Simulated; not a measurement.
# Gd₂CCl₂: which moments are parallel?

Gd₂CCl₂, trigonal, space group P3̄m1 (No. 164). Collinear spins, PBEsol+U. Arrows show the moments; their direction in space is only a way to draw them. Other atoms are drawn small. Thin lines mark a cell that repeats in the calculation.

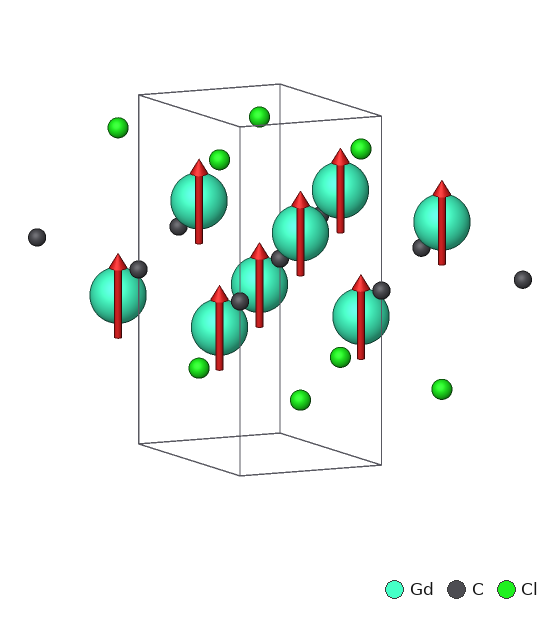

The Gd atoms carry 6.95 μB each, as the program attributes them to the atoms. Weaker moments, up to 0.17 μB on C, have no arrow. All Gd moments point the same way: the order is ferromagnetic. One run doesn't tell whether another order has a lower energy.

Measured cost: 9.7 s on 4 threads of Intel Xeon 6975P-C (Granite Rapids), shared host (SCF, PBEsol+U, spin-polarised, Gd2CCl2, 5 atoms, k-mesh 8×8×4, cutoff 420 eV).
